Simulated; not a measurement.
# Run report: Si8O17, nudged elastic band (part 1 of 3)

- system: Si8O17 (defect cell, 25 atoms in the cell)
- method: DFT PBE, scalar-relativistic, plane waves, PAW, PAW set soft_1, spin-polarised

The structure derives from an entry of the Crystallography Open Database. It belongs to a series of runs on one base structure; here: band between the two ends.

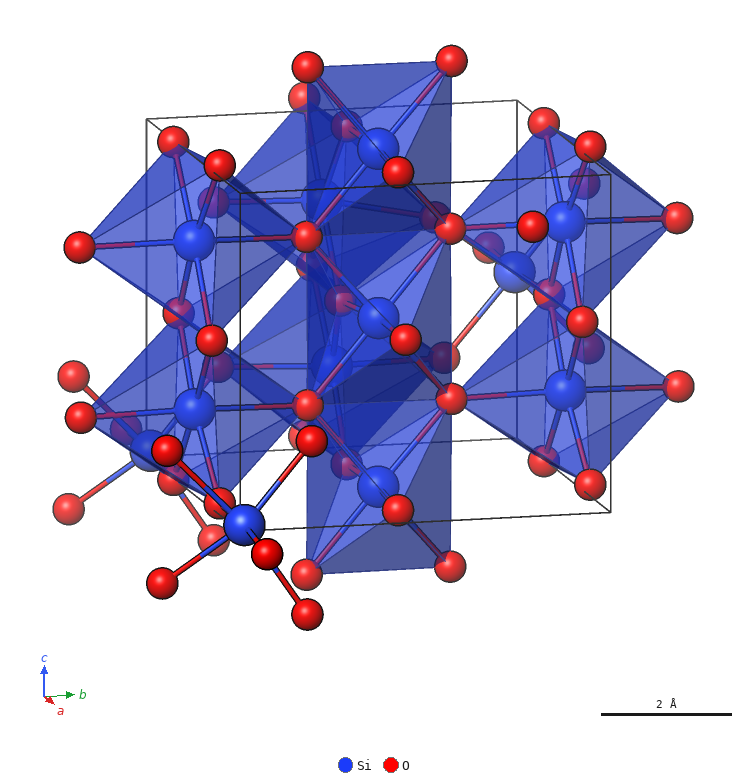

Fig. 1: The structure as given in the input (polyhedral view of the cell of the calculation, seen slightly off an axis; polyhedra are completed across the faces of the cell). An atom can appear more than once, as a periodic image.

Input
```yaml
crystal:
  lattice:
    - [-4.1773, -4.1773, 0.0]
    - [4.1773, -4.1773, 0.0]
    - [0.0, 0.0, 5.331]
  atoms:
    - { symbol: Si, position: [0.5156397, 0.49495589, -0.00204315] }
    - { symbol: Si, position: [0.01240879, 0.49702707, 0.24476518] }
    - { symbol: O, position: [0.2070017, 0.4876268, -0.00287095] }
    - { symbol: O, position: [0.00862161, 0.19110834, 0.25780433] }
    - { symbol: O, position: [0.82096821, 0.47123653, -0.00344032] }
    - { symbol: O, position: [0.01058276, 0.80052076, 0.25143307] }
    - { symbol: Si, position: [0.51380555, 0.49612404, 0.49638731] }
    - { symbol: Si, position: [0.022232, 0.46733086, 0.73971578] }
    - { symbol: O, position: [0.21383144, 0.46849421, 0.48362005] }
    - { symbol: O, position: [0.01620705, 0.17740401, 0.74723811] }
    - { symbol: O, position: [0.82018621, 0.49194094, 0.49980456] }
    - { symbol: O, position: [-0.10588854, 0.81659574, 0.83240013] }
    - { symbol: Si, position: [0.00367525, 0.01043979, 0.0184893] }
    - { symbol: Si, position: [0.50575898, 0.0021788, 0.25212493] }
    - { symbol: O, position: [0.68846464, 0.02359572, 0.01258029] }
    - { symbol: O, position: [0.51513769, 0.69293678, 0.24648154] }
    - { symbol: O, position: [0.30561173, -0.00477444, -0.0004801] }
    - { symbol: O, position: [0.51372517, 0.30554954, 0.24899449] }
    - { symbol: Si, position: [0.01274316, -0.00991683, 0.49482343] }
    - { symbol: Si, position: [0.50878994, -0.00042708, 0.75133558] }
    - { symbol: O, position: [0.706351, -0.00269188, 0.49964437] }
    - { symbol: O, position: [0.50791312, 0.69127314, 0.74868025] }
    - { symbol: O, position: [0.31982718, 0.00581516, 0.49544989] }
    - { symbol: O, position: [0.51017738, 0.30322981, 0.74685355] }
    - { symbol: O, position: [0.0869819, 0.75719857, 0.685904] }
magnetization:
  spin_polarized: true
basis:
  ecutwfc: 420.0
kpoints:
  mp_grid: { grid: [2, 2, 2] }
hamiltonian:
  xc: pbe
  pseudopotentials: { kind: paw, paw: { folder: soft_1 } }
scf:
  occupations: { method: gaussian, width: 0.05 }
  lower_state_search: "off"
neb:
  images: 5
  f_tol: 0.03
  initial_path: linear
  max_iterations: 65
  final_atoms:
    - { symbol: Si, position: [0.49726145, 0.48922248, 0.0179629] }
    - { symbol: Si, position: [-0.00481179, 0.49724995, 0.25169529] }
    - { symbol: O, position: [0.19529486, 0.50425133, -0.00082183] }
    - { symbol: O, position: [-0.01280575, 0.19389929, 0.24861421] }
    - { symbol: O, position: [0.81249626, 0.47577248, 0.01214699] }
    - { symbol: O, position: [-0.01422956, 0.80654259, 0.24605782] }
    - { symbol: Si, position: [0.48826121, 0.50952754, 0.49444393] }
    - { symbol: Si, position: [-0.00783749, 0.49991548, 0.75092924] }
    - { symbol: O, position: [0.18107468, 0.49373068, 0.49502189] }
    - { symbol: O, position: [-0.00925892, 0.19628893, 0.74644464] }
    - { symbol: O, position: [0.79463928, 0.5021043, 0.49916386] }
    - { symbol: O, position: [-0.00694883, 0.80825628, 0.74831417] }
    - { symbol: Si, position: [-0.01475154, 0.00453468, -0.00243505] }
    - { symbol: Si, position: [0.48849872, 0.0026936, 0.24435605] }
    - { symbol: O, position: [0.67991996, 0.02832067, -0.00378464] }
    - { symbol: O, position: [0.49040177, 0.69909913, 0.25098699] }
    - { symbol: O, position: [0.2939054, 0.01201486, -0.00319951] }
    - { symbol: O, position: [0.49230649, 0.30854071, 0.25737608] }
    - { symbol: Si, position: [-0.01286535, 0.00338665, 0.49598653] }
    - { symbol: Si, position: [0.47870302, 0.03204577, 0.73940661] }
    - { symbol: O, position: [0.68067967, 0.00760597, 0.49937535] }
    - { symbol: O, position: [0.60702136, 0.68308979, 0.83165272] }
    - { symbol: O, position: [0.28711308, 0.03103484, 0.48321985] }
    - { symbol: O, position: [0.48472403, 0.32212265, 0.74683999] }
    - { symbol: O, position: [0.41362751, 0.74226592, 0.68573891] }
  order_check: true
```

Launch command:
```bash
dft run input.yaml --threads 2 --pin off --max-ram 5120MiB --backend cpu --events-out ev --progress --plain --runs-dir out
```

The program's output
```
Warning: neb: disabling space-group detection — the band's intermediate images generally break the endpoint symmetry, so no spatial operation reduces the k-mesh or symmetrises the density, except that a semilocal band can use its path's symmetry ahead of convergence; time reversal is kept, so that k and −k are solved as one point where they differ and the mesh holds both, and exact exchange and, on two spinor components, a DFT+U term hold to it where the run has them: on two components no moment then forms, and a state that bears one, which a typed moment (crystal.atoms[].spin; refused beside efield: under a hybrid functional) reaches, can lie lower, under hf by electronvolts; crystal.symmetry.detect: false (a key that needs symmetry detection or time reversal refuses this as the deck is read) with time_reversal: false beside it drops time reversal too
Engine: dft, x86_64-unknown-linux-gnu
Pseudopotentials: kind: paw
Pseudopotential: Si, paw, valence charge 4, recommended cutoff 420 eV (normal), [file]
Pseudopotential: O, paw, valence charge 6, recommended cutoff 420 eV (normal), [file]
Functional definition: PBE
  parameter kappa = 0.804
  parameter beta = 0.06672455060314922
  exchange = pbe_x(kappa = kappa, mu = beta*pi^2/3)
  correlation = pbe_c(beta = beta)
parallel-image band execution: 2 concurrent image workers
NEB image 0
Crystal: 25 atoms, lattice volume = 186.050 Å³
Basis set: ecut = 420 eV, 3653 PW (Γ), exchange–correlation on 80×80×72 points (8 copies of the dense FFT grid, shifted against one another)
Bands: 92, of which v1, the nominal top of the filled ones, is band 67 counted from 1 (66 counted from 0)
Symmetry: 1 space group operations
k-points: 8
Non-local potential: Si, projectors of the file, l = 0: 2, l = 1: 2, l = 2: 1
Non-local potential: O, projectors of the file, l = 0: 2, l = 1: 2, l = 2: 1
PAW form: soft (Blöchl's): semilocal exchange-correlation on the pseudo side does not see the compensation charge
PAW one-centre angular grid: Si, 110 points (default); XC on 64 Gauss nodes
PAW one-centre angular grid: O, 110 points (default); XC on 64 Gauss nodes
Initial density: superposition of atomic densities (chi_scale 0.1, normalization cell, long waves kept (reshape's long-wave potential 0.10 eV rms))
Initial wavefunctions: pseudopotential atomic-orbital guess
Functional: x = pbe(κ = 0.804, μ = 0.2195149727645171), c = pbe(β = 0.06672455060314922)
SCF iter   1: F=—  HF=-14756.693381 eV  |F-HF|=—  |Δ(HF+E_count)|=         —  Δρ=8.02e-2 (↑8.02e-2 ↓8.02e-2)  dr2=3.67e1  dr2_m=0.00e0  M=0.000 μB ∫|m|=0.000 μB  β_m=0.30  ethr=3.10e-3  ⟨swp⟩=6.2  Hψ=3366  notcnv=0  defer=94
preconditioner: auto → Resta (q_TF=auto, 2.583 Å⁻¹)  ε∞=3.6  [insulator: Δε(μ)=5.521 eV  Ē_g=19.611 eV  σ=0.050 eV  W_gap=1.00  n_scr=48 (ndim 8)  ℏωp=31.5 eV  f_vac=0.000  D(μ)=0.00/eV (n_scr^D=0)  ε∞_Penn≈3.6]
spin=Collinear: Resta preconditioning applied to the charge; magnetization (m = ρ↑ − ρ↓) channel mixes plain (no charge-response kernel on spin).
SCF iter   2: F=—  HF=-14748.683004 eV  |F-HF|=—  |Δ(HF+E_count)|=    8.01e0  Δρ=4.20e-2 (↑4.20e-2 ↓4.20e-2)  dr2=9.80e0  dr2_m=0.00e0  M=0.000 μB ∫|m|=0.000 μB  β_m=0.45  ethr=3.10e-3  ⟨swp⟩=3.0  Hψ=1430  notcnv=0  defer=146
SCF iter   3: F=—  HF=-14746.489275 eV  |F-HF|=—  |Δ(HF+E_count)|=    2.19e0  Δρ=1.49e-2 (↑1.49e-2 ↓1.49e-2)  dr2=6.29e-1  dr2_m=0.00e0  M=0.000 μB ∫|m|=0.000 μB  β_m=0.70  ethr=3.10e-3  ⟨swp⟩=3.1  Hψ=1240  notcnv=0  defer=146
SCF iter   4: F=—  HF=-14746.539099 eV  |F-HF|=—  |Δ(HF+E_count)|=   4.98e-2  Δρ=1.99e-3 (↑1.99e-3 ↓1.99e-3)  dr2=1.88e-2  dr2_m=0.00e0  M=0.000 μB ∫|m|=0.000 μB  β_m=0.68  ethr=4.69e-4  ⟨swp⟩=2.8  Hψ=1430  notcnv=0  defer=146
SCF iter   5: F=—  HF=-14746.541923 eV  |F-HF|=—  |Δ(HF+E_count)|=   2.82e-3  Δρ=8.83e-4 (↑8.83e-4 ↓8.83e-4)  dr2=4.08e-3  dr2_m=0.00e0  M=0.000 μB ∫|m|=0.000 μB  β_m=0.64  ethr=1.40e-5  ⟨swp⟩=2.0  Hψ=1153  notcnv=0  defer=146
SCF iter   6: F=—  HF=-14746.542418 eV  |F-HF|=—  |Δ(HF+E_count)|=   4.95e-4  Δρ=2.59e-4 (↑2.59e-4 ↓2.59e-4)  dr2=3.39e-4  dr2_m=0.00e0  M=0.000 μB ∫|m|=0.000 μB  β_m=0.78  ethr=3.05e-6  ⟨swp⟩=2.0  Hψ=1134  notcnv=0  defer=146
SCF iter   7: F=—  HF=-14746.542736 eV  |F-HF|=—  |Δ(HF+E_count)|=   3.18e-4  Δρ=1.19e-4 (↑1.19e-4 ↓1.19e-4)  dr2=7.48e-5  dr2_m=0.00e0  M=0.000 μB ∫|m|=0.000 μB  β_m=0.70  ethr=2.53e-7  ⟨swp⟩=2.0  Hψ=1126  notcnv=0  defer=146
SCF iter   8: F=—  HF=-14746.542973 eV  |F-HF|=—  |Δ(HF+E_count)|=   2.37e-4  Δρ=2.45e-5 (↑2.45e-5 ↓2.45e-5)  dr2=3.14e-6  dr2_m=0.00e0  M=0.000 μB ∫|m|=0.000 μB  β_m=0.79  ethr=5.58e-8  ⟨swp⟩=2.0  Hψ=1136  notcnv=0  defer=146
SCF iter   9: F=—  HF=-14746.542975 eV  |F-HF|=—  |Δ(HF+E_count)|=   1.58e-6  Δρ=9.35e-6 (↑9.35e-6 ↓9.35e-6)  dr2=4.33e-7  dr2_m=0.00e0  M=0.000 μB ∫|m|=0.000 μB  β_m=0.75  ethr=2.34e-9  ⟨swp⟩=2.0  Hψ=1142  notcnv=0  defer=146
SCF iter  10: F=-14746.542975 eV  HF=-14746.542975 eV  |F-HF|=1.08e-8  |Δ(HF+E_count)|=   5.80e-8  Δρ=2.15e-6 (↑2.15e-6 ↓2.15e-6)  dr2=2.64e-8  dr2_m=0.00e0  M=0.000 μB ∫|m|=0.000 μB  ethr=7.46e-11  ⟨swp⟩=4.2  Hψ=2269  notcnv=0
SCF 1 converged in 10 iterations: F = -14746.542975 eV  dr2 = 2.64e-8
  greatest PAW one-centre occupation: 0.892 electrons in one spin orbital (limit 2), on the O atom at site 11 (counted from 0), in its partial waves of l = 0
NSCF: frozen V_eff on 8 k-points
NEB image 6
SCF iter   1: F=—  HF=-14756.694089 eV  |F-HF|=—  |Δ(HF+E_count)|=         —  Δρ=8.02e-2 (↑8.02e-2 ↓8.02e-2)  dr2=3.67e1  dr2_m=0.00e0  M=0.000 μB ∫|m|=0.000 μB  β_m=0.30  ethr=3.10e-3  ⟨swp⟩=6.2  Hψ=3347  notcnv=0  defer=94
preconditioner: auto → Resta (q_TF=auto, 2.583 Å⁻¹)  ε∞=3.6  [insulator: Δε(μ)=5.524 eV  Ē_g=19.610 eV  σ=0.050 eV  W_gap=1.00  n_scr=48 (ndim 8)  ℏωp=31.5 eV  f_vac=0.000  D(μ)=0.00/eV (n_scr^D=0)  ε∞_Penn≈3.6]
spin=Collinear: Resta preconditioning applied to the charge; magnetization (m = ρ↑ − ρ↓) channel mixes plain (no charge-response kernel on spin).
SCF iter   2: F=—  HF=-14748.683112 eV  |F-HF|=—  |Δ(HF+E_count)|=    8.01e0  Δρ=4.20e-2 (↑4.20e-2 ↓4.20e-2)  dr2=9.80e0  dr2_m=0.00e0  M=0.000 μB ∫|m|=0.000 μB  β_m=0.45  ethr=3.10e-3  ⟨swp⟩=3.0  Hψ=1436  notcnv=0  defer=146
SCF iter   3: F=—  HF=-14746.488942 eV  |F-HF|=—  |Δ(HF+E_count)|=    2.19e0  Δρ=1.49e-2 (↑1.49e-2 ↓1.49e-2)  dr2=6.27e-1  dr2_m=0.00e0  M=0.000 μB ∫|m|=0.000 μB  β_m=0.70  ethr=3.10e-3  ⟨swp⟩=3.0  Hψ=1257  notcnv=0  defer=148
SCF iter   4: F=—  HF=-14746.539183 eV  |F-HF|=—  |Δ(HF+E_count)|=   5.02e-2  Δρ=1.97e-3 (↑1.97e-3 ↓1.97e-3)  dr2=1.92e-2  dr2_m=0.00e0  M=0.000 μB ∫|m|=0.000 μB  β_m=0.68  ethr=4.68e-4  ⟨swp⟩=2.8  Hψ=1394  notcnv=0  defer=148
SCF iter   5: F=—  HF=-14746.541953 eV  |F-HF|=—  |Δ(HF+E_count)|=   2.77e-3  Δρ=8.83e-4 (↑8.83e-4 ↓8.83e-4)  dr2=4.13e-3  dr2_m=0.00e0  M=0.000 μB ∫|m|=0.000 μB  β_m=0.65  ethr=1.43e-5  ⟨swp⟩=2.0  Hψ=1146  notcnv=0  defer=148
SCF iter   6: F=—  HF=-14746.542466 eV  |F-HF|=—  |Δ(HF+E_count)|=   5.13e-4  Δρ=2.63e-4 (↑2.63e-4 ↓2.63e-4)  dr2=3.54e-4  dr2_m=0.00e0  M=0.000 μB ∫|m|=0.000 μB  β_m=0.78  ethr=3.09e-6  ⟨swp⟩=2.0  Hψ=1132  notcnv=0  defer=148
SCF iter   7: F=—  HF=-14746.542786 eV  |F-HF|=—  |Δ(HF+E_count)|=   3.19e-4  Δρ=1.22e-4 (↑1.22e-4 ↓1.22e-4)  dr2=7.95e-5  dr2_m=0.00e0  M=0.000 μB ∫|m|=0.000 μB  β_m=0.70  ethr=2.64e-7  ⟨swp⟩=2.0  Hψ=1124  notcnv=0  defer=148
SCF iter   8: F=—  HF=-14746.543049 eV  |F-HF|=—  |Δ(HF+E_count)|=   2.63e-4  Δρ=2.47e-5 (↑2.47e-5 ↓2.47e-5)  dr2=3.13e-6  dr2_m=0.00e0  M=0.000 μB ∫|m|=0.000 μB  β_m=0.79  ethr=5.93e-8  ⟨swp⟩=2.0  Hψ=1152  notcnv=0  defer=148
SCF iter   9: F=—  HF=-14746.543050 eV  |F-HF|=—  |Δ(HF+E_count)|=   1.69e-6  Δρ=9.14e-6 (↑9.14e-6 ↓9.14e-6)  dr2=4.15e-7  dr2_m=0.00e0  M=0.000 μB ∫|m|=0.000 μB  β_m=0.76  ethr=2.33e-9  ⟨swp⟩=2.0  Hψ=1124  notcnv=0  defer=148
SCF iter  10: F=-14746.543050 eV  HF=-14746.543050 eV  |F-HF|=1.04e-8  |Δ(HF+E_count)|=   6.97e-8  Δρ=2.18e-6 (↑2.18e-6 ↓2.18e-6)  dr2=2.75e-8  dr2_m=0.00e0  M=0.000 μB ∫|m|=0.000 μB  ethr=7.46e-11  ⟨swp⟩=4.2  Hψ=2269  notcnv=0
SCF 2 converged in 10 iterations: F = -14746.543050 eV  dr2 = 2.75e-8
  greatest PAW one-centre occupation: 0.892 electrons in one spin orbital (limit 2), on the O atom at site 21 (counted from 0), in its partial waves of l = 0
NSCF: frozen V_eff on 8 k-points
NEB end point (image 0): max|allowed force component| = 2.462e-2 eV/Å (the criterion of neb.relax_end_points is 1.000e-2)
NEB end point (image 6): max|allowed force component| = 2.440e-2 eV/Å (the criterion of neb.relax_end_points is 1.000e-2)
NEB image 1
[...]
Initial density: superposition of atomic densities (chi_scale 0.1, normalization cell, long waves kept (reshape's long-wave potential 0.09 eV rms))
preconditioner: auto → Resta (q_TF=auto, 2.583 Å⁻¹)  ε∞=3.6  [insulator: Δε(μ)=4.158 eV  Ē_g=19.436 eV  σ=0.050 eV  W_gap=1.00  n_scr=48 (ndim 8)  ℏωp=31.5 eV  f_vac=0.000  D(μ)=0.00/eV (n_scr^D=0)  ε∞_Penn≈3.6]
spin=Collinear: Resta preconditioning applied to the charge; magnetization (m = ρ↑ − ρ↓) channel mixes plain (no charge-response kernel on spin).
  greatest PAW one-centre occupation: 0.894 electrons in one spin orbital (limit 2), on the O atom at site 24 (counted from 0), in its partial waves of l = 0
NEB image 2
preconditioner: auto → Resta (q_TF=auto, 2.583 Å⁻¹)  ε∞=3.7  [insulator: Δε(μ)=1.943 eV  Ē_g=19.268 eV  σ=0.050 eV  W_gap=1.00  n_scr=48 (ndim 8)  ℏωp=31.5 eV  f_vac=0.000  D(μ)=0.00/eV (n_scr^D=0)  ε∞_Penn≈3.7]
spin=Collinear: Resta preconditioning applied to the charge; magnetization (m = ρ↑ − ρ↓) channel mixes plain (no charge-response kernel on spin).
  greatest PAW one-centre occupation: 0.903 electrons in one spin orbital (limit 2), on the O atom at site 24 (counted from 0), in its partial waves of l = 0
NEB image 3
preconditioner: auto → Resta (q_TF=auto, 2.583 Å⁻¹)  ε∞=3.7  [insulator: Δε(μ)=0.509 eV  Ē_g=19.175 eV  σ=0.050 eV  W_gap=1.00  n_scr=48 (ndim 8)  ℏωp=31.5 eV  f_vac=0.000  D(μ)=0.00/eV (n_scr^D=0)  ε∞_Penn≈3.7]
spin=Collinear: Resta preconditioning applied to the charge; magnetization (m = ρ↑ − ρ↓) channel mixes plain (no charge-response kernel on spin).
  greatest PAW one-centre occupation: 0.905 electrons in one spin orbital (limit 2), on the O atom at site 24 (counted from 0), in its partial waves of l = 0
NEB image 4
preconditioner: auto → Resta (q_TF=auto, 2.583 Å⁻¹)  ε∞=3.7  [insulator: Δε(μ)=1.928 eV  Ē_g=19.261 eV  σ=0.050 eV  W_gap=1.00  n_scr=48 (ndim 8)  ℏωp=31.5 eV  f_vac=0.000  D(μ)=0.00/eV (n_scr^D=0)  ε∞_Penn≈3.7]
spin=Collinear: Resta preconditioning applied to the charge; magnetization (m = ρ↑ − ρ↓) channel mixes plain (no charge-response kernel on spin).
NEB image 5
preconditioner: auto → Resta (q_TF=auto, 2.583 Å⁻¹)  ε∞=3.6  [insulator: Δε(μ)=4.143 eV  Ē_g=19.433 eV  σ=0.050 eV  W_gap=1.00  n_scr=48 (ndim 8)  ℏωp=31.5 eV  f_vac=0.000  D(μ)=0.00/eV (n_scr^D=0)  ε∞_Penn≈3.6]
spin=Collinear: Resta preconditioning applied to the charge; magnetization (m = ρ↑ − ρ↓) channel mixes plain (no charge-response kernel on spin).
NEB iter   1: max|band force component| = 3.741e0 eV/Å  barrier→ = 4.5133 eV  barrier← = 4.5134 eV  Δτ_max = 0.1111 Å  (78 SCF iters)
  M     (μB):  +0.0000  +0.0000  +0.0000  +0.0000  +0.0000  +0.0000  +0.0000
  M_abs (μB):   0.0000   0.0000   0.0000   0.0000   0.0000   0.0000   0.0000
NEB image 1
Initial density: handed on by an earlier stage of this run
Initial wavefunctions: those handed on with the density
preconditioner: auto → Resta (q_TF=auto, 2.583 Å⁻¹)  ε∞=3.9  [insulator: Δε(μ)=3.763 eV  Ē_g=18.620 eV  σ=0.050 eV  W_gap=1.00  n_scr=48 (ndim 8)  ℏωp=31.5 eV  f_vac=0.000  D(μ)=0.00/eV (n_scr^D=0)  ε∞_Penn≈3.9]
spin=Collinear: Resta preconditioning applied to the charge; magnetization (m = ρ↑ − ρ↓) channel mixes plain (no charge-response kernel on spin).
  greatest PAW one-centre occupation: 0.891 electrons in one spin orbital (limit 2), on the O atom at site 24 (counted from 0), in its partial waves of l = 0
NEB image 2
preconditioner: auto → Resta (q_TF=auto, 2.583 Å⁻¹)  ε∞=3.9  [insulator: Δε(μ)=2.143 eV  Ē_g=18.461 eV  σ=0.050 eV  W_gap=1.00  n_scr=48 (ndim 8)  ℏωp=31.5 eV  f_vac=0.000  D(μ)=0.00/eV (n_scr^D=0)  ε∞_Penn≈3.9]
spin=Collinear: Resta preconditioning applied to the charge; magnetization (m = ρ↑ − ρ↓) channel mixes plain (no charge-response kernel on spin).
  greatest PAW one-centre occupation: 0.900 electrons in one spin orbital (limit 2), on the O atom at site 24 (counted from 0), in its partial waves of l = 0
NEB image 3
preconditioner: auto → Resta (q_TF=auto, 2.583 Å⁻¹)  ε∞=3.9  [insulator: Δε(μ)=0.882 eV  Ē_g=18.356 eV  σ=0.050 eV  W_gap=1.00  n_scr=48 (ndim 8)  ℏωp=31.5 eV  f_vac=0.000  D(μ)=0.00/eV (n_scr^D=0)  ε∞_Penn≈3.9]
spin=Collinear: Resta preconditioning applied to the charge; magnetization (m = ρ↑ − ρ↓) channel mixes plain (no charge-response kernel on spin).
  greatest PAW one-centre occupation: 0.904 electrons in one spin orbital (limit 2), on the O atom at site 24 (counted from 0), in its partial waves of l = 0
NEB image 4
preconditioner: auto → Resta (q_TF=auto, 2.583 Å⁻¹)  ε∞=3.9  [insulator: Δε(μ)=2.130 eV  Ē_g=18.460 eV  σ=0.050 eV  W_gap=1.00  n_scr=48 (ndim 8)  ℏωp=31.5 eV  f_vac=0.000  D(μ)=0.00/eV (n_scr^D=0)  ε∞_Penn≈3.9]
spin=Collinear: Resta preconditioning applied to the charge; magnetization (m = ρ↑ − ρ↓) channel mixes plain (no charge-response kernel on spin).
```

Timing: the PBE path search behind this (25 atoms in its input) took 4.5 min on 2 threads of Intel Xeon 6975P-C (Granite Rapids), with a peak memory of 1.4 GiB. The host was shared, and the program was a development build.
